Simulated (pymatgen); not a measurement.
# Na₃MoO₃F₃ seen with X-rays and with neutrons

Na₃MoO₃F₃, trigonal, space group R3 (No. 146), with a = 5.631 Å and c = 14.546 Å. Both patterns were computed from this one structure by kinematic theory, for Co Kα radiation (1.7903 Å) and neutrons of 1.494 Å (nuclear scattering alone). The axis d doesn’t depend on the wavelength, so lines of the same planes stand at the same place.

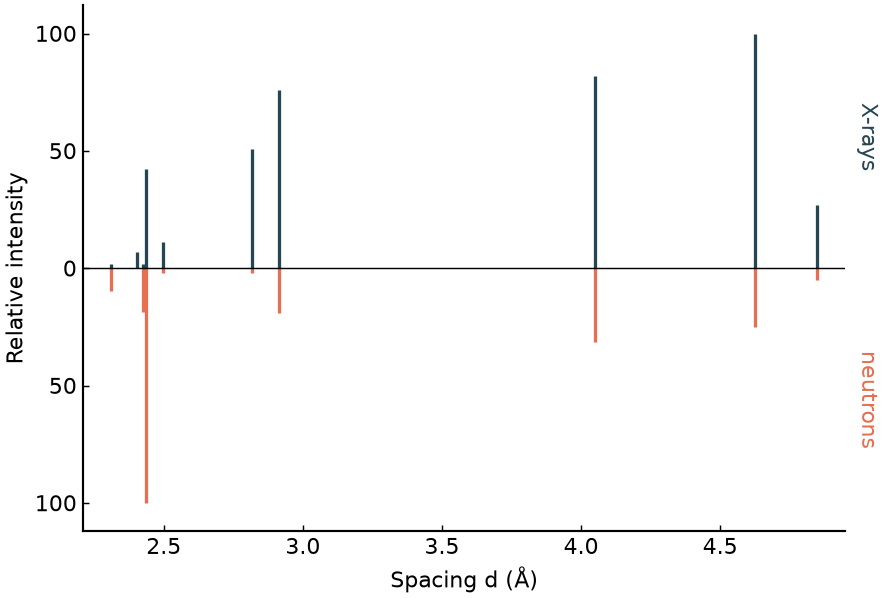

In the range that both cover, (101) (d = 4.624 Å) is the strongest line with X-rays and (113) (d = 2.435 Å) with neutrons. (113) goes from 42 % with X-rays to 100 % with neutrons. (101) goes from 100 % with X-rays to 25 % with neutrons. X-rays scatter from electrons, so Mo with 42 of them outweighs O with 8, and the atoms' scattering falls off towards small d. Neutrons scatter from nuclei, without such a fall-off, and with scattering lengths that have nothing to do with the number of electrons: 6.7 fm for Mo, 3.6 fm for Na, 5.7 fm for F and 5.8 fm for O. The X-ray pattern was computed with the atoms at rest, the neutron pattern with B factors of 1.1 to 1.6 Å². Both patterns are scaled to their strongest line in the range shown; lines under about 1 % are missing.

Run times and hardware (pymatgen, Na3MoO3F3), all on 1 thread of Arm Neoverse V1, shared host:

| run | wall time |
| --- | --- |
| X-ray powder pattern | 1.4 s |
| neutron powder pattern | 1.4 s |
